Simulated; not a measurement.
# Single-point calculation, with input and output: CHF$_{3}$

System: CHF$_{3}$.
Method: RKS B97M-V/def2-TZVPP.

The geometry comes from this level: PBE0-D4/def2-TZVP.

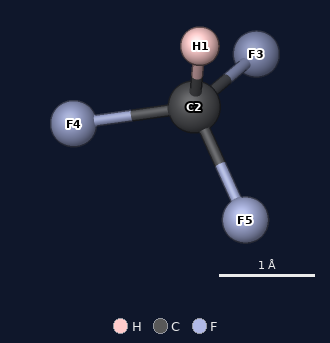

The structure (ball-and-stick view, seen at a tilt; atoms are numbered from 1 in the order of the input). Bond lengths as drawn: C–F 1.33 Å and C–H 1.09 Å.

### Results in brief

| quantity | value |
| --- | --- |
| outcome | converged |
| total energy | −9205.1766 eV |
| SCF solution under orbital rotations | stable |
| hardware | 8 threads of Arm Neoverse V1, 23 GiB of memory available, shared host |
| wall time | 1.7 s (CPU time 11 s) |
| peak memory | 0.45 GiB |

### Input file
```yaml
crystal:
  periodic: [false, false, false]
  atoms:
    - {symbol: H, position_ang: [-0.794227, 0.135931, 1.147917]}
    - {symbol: C, position_ang: [-1.103467, 0.497150, 0.164034]}
    - {symbol: F, position_ang: [-2.309869, 0.026588, -0.145268]}
    - {symbol: F, position_ang: [-0.241656, 0.097550, -0.768869]}
    - {symbol: F, position_ang: [-1.152735, 1.827533, 0.152255]}
basis:
  gaussian: {orbitals: def2-TZVPP}
hamiltonian: {xc: {name: B97M-V}}
```

Command:
```bash
dft run in.yaml --threads 8 --pin off --events-out ev --progress --plain --max-ram 19148MiB
```

### What the program printed
```
Functional definition: B97M-V
  name "B97M-V"
  cite "Mardirossian & Head-Gordon, J. Chem. Phys. 142, 074111 (2015) doi:10.1063/1.4907719"
  cite "Becke, J. Chem. Phys. 107, 8554 (1997) doi:10.1063/1.475007"
  cite "Vydrov & Van Voorhis, J. Chem. Phys. 133, 244103 (2010) doi:10.1063/1.3521275"
  # Of w^i u^j: cxij and so on, Table III.
  parameter cx00 = 1.000
  parameter cx01 = 1.308
  parameter cx02 = 1.901
  parameter cx10 = 0.416
  parameter cx11 = 3.070
  parameter css00 = 1.000
  parameter css02 = -1.855
  parameter css10 = -5.668
  parameter css32 = -20.497
  parameter css42 = -20.364
  parameter cos00 = 1.000
  parameter cos01 = 1.573
  parameter cos03 = -6.298
  parameter cos10 = 2.535
  parameter cos32 = -6.427
  parameter b = 6.0
  parameter c = 0.01
  gx(w, u) = cx00 + cx01*u + cx02*u^2 + (cx10 + cx11*u)*w
  gss(w, u) = css00 + css02*u^2 + css10*w + (css32*w^3 + css42*w^4)*u^2
  gos(w, u) = cos00 + cos01*u + cos03*u^3 + cos10*w + cos32*w^3*u^2
  exchange = spin_sum(e_x_unif_s*gx(b97_w, b97_u_x))
  correlation = spin_sum(e_c_pw_mod_same_spin*gss(b97_w, b97_u_same))
      + integral(e_c_pw_mod_opposite_spin*gos(b97_w_opposite, b97_u_opposite)) + vv10(b, c)
707 factors; their error is unknown
mean field evaluation 1: about -9203.5813 eV, gradient 3.6e1 eV
mean field evaluation 2: about -9202.2540 eV, gradient 4.8e1 eV
mean field evaluation 4: about -9205.1905 eV, gradient 1.2e0 eV
mean field evaluation 8: about -9205.1764 eV, gradient 3.8e-1 eV
mean field evaluation 16: about -9205.1765 eV, gradient 3.7e-5 eV
mean field -9205.17652002 eV, -338.2839976178 hartree, gradient 3.7e-5 eV, S^2 0.000000; 0 other end points of the search recorded, 0 dependent functions left out
reference -9205.17655030 eV, -338.2839987306 hartree; 17, 17 occupied and 121, 121 virtual orbitals, 707 factors
Total energy: -9205.17655030 eV, -338.2839987306 hartree
```
